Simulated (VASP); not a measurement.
# Electron bands of WC, by element

Qusongite (WC) (space group P6̄m2, No. 187), a = 2.907 Å and c = 2.837 Å. An r²SCAN calculation with spin–orbit coupling by VASP (13 × 13 × 12 k-points). The size of the dots shows how much of each state lies on each element, as shares of the weight projected on atoms.

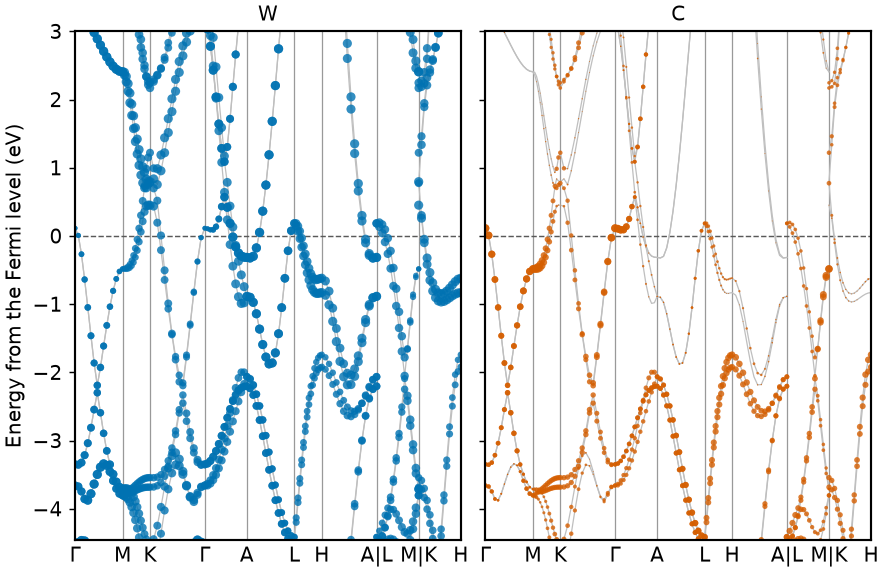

Within 0.3 eV of the Fermi level the states on these lines have 76 % of their weight on W and 24 % on C.

Run time: 6 min on 2 MPI ranks of Intel Xeon Platinum 8488C (Sapphire Rapids), shared host (VASP, SCF and bands, r2SCAN, spin-orbit, WC, 2 atoms, k-mesh 13×13×12, cutoff 520 eV).
